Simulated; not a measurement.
# BaS: Seebeck coefficient against doping

BaS, cubic, space group Fm3̄m (No. 225); a = 6.429 Å. Bands from the unnamed code (PBE, 18 × 18 × 18 k-points) were interpolated to a fine mesh. Transport follows from them with one relaxation time τ for all states and with bands that stay as they are when carriers are added.

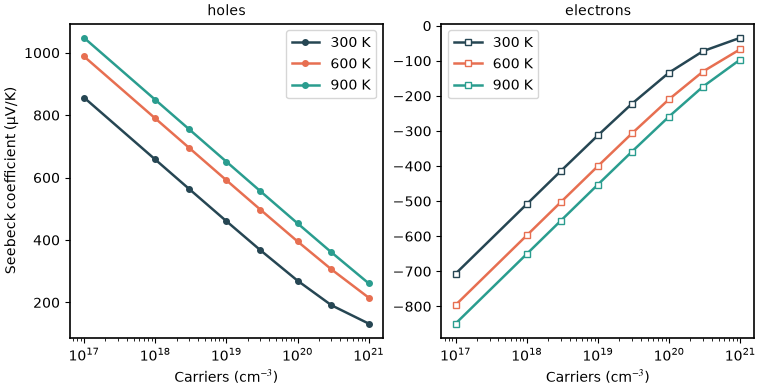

At 300 K and 10²⁰ carriers per cm³, S is 270 µV/K for holes and −134 µV/K for electrons. The larger value goes with the band edge that holds more states: the density-of-states masses at 300 K are 2.8 m_e for holes and 1.1 m_e for electrons, all valleys counted. Between 10¹⁸ and 10¹⁹ cm⁻³ |S| of holes falls by 198 µV/K, close to (k_B/e) ln 10 = 198 µV/K, the step per tenfold doping when carriers are few enough for Boltzmann statistics. From 10²⁰ to 10²¹ cm⁻³ |S| of holes falls by only 138 µV/K; at the heavier doping the Fermi level lies 0.10 eV inside the band. Heating from 300 to 900 K raises |S| at every doping shown.

Values given without a source come from calculations.

Wall times in the study that this comes from, which may hold more runs than are used here (unnamed code, PBE, BaS, 2 atoms, cutoff 420 eV), all on 2 threads of Intel Xeon Platinum 8259CL at 2.50GHz (Skylake/Cascade Lake), shared host:

| run | k-mesh | dense mesh | runs | wall time |
| --- | --- | --- | --- | --- |
| SCF | 6×6×6 | – | 1 | 4.6 s |
| cell relaxation | 8×8×8 | – | 2 | 2.2 to 7.7 s each |
| SCF, dense-mesh levels and bands, from a saved state | 8×8×8 | 18×18×18 | 1 | 4.4 s |
| SCF and states at listed k-points, from a saved state | 8×8×8 | – | 1 | 3.6 s |
